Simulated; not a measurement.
# Electron bands of SrGeO₃

SrGeO₃, cubic, space group Pm3̄m (No. 221), a = 3.804 Å. The bands below were computed with PBEsol (a plane-wave cutoff of 1143 eV and 6 × 6 × 6 k-points). Dots are the computed points. Zero is the top of the valence band.

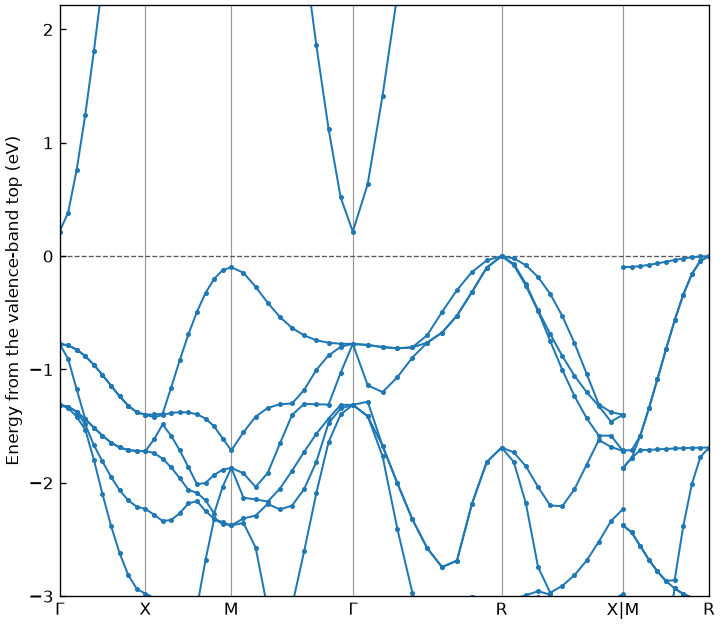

## Exercises

1. Where on the path does the valence band peak?
2. Where is the bottom of the conduction band?
3. Is the gap on this path direct, and how large is it?

## Answers

1. At R.
2. At Γ.
3. Indirect, 0.22 eV; the smallest vertical gap is 0.99 eV.

Gaps from PBEsol tend to fall short of measured ones, often by a third or more. Spin–orbit coupling isn't included.

Measured cost: 48 s on 4 threads of AMD EPYC (Zen 3), shared host (SCF, optical response and bands, PBEsol, SrGeO3, 5 atoms, k-mesh 6×6×6, cutoff 1142.9 eV, dense mesh 8×8×8).
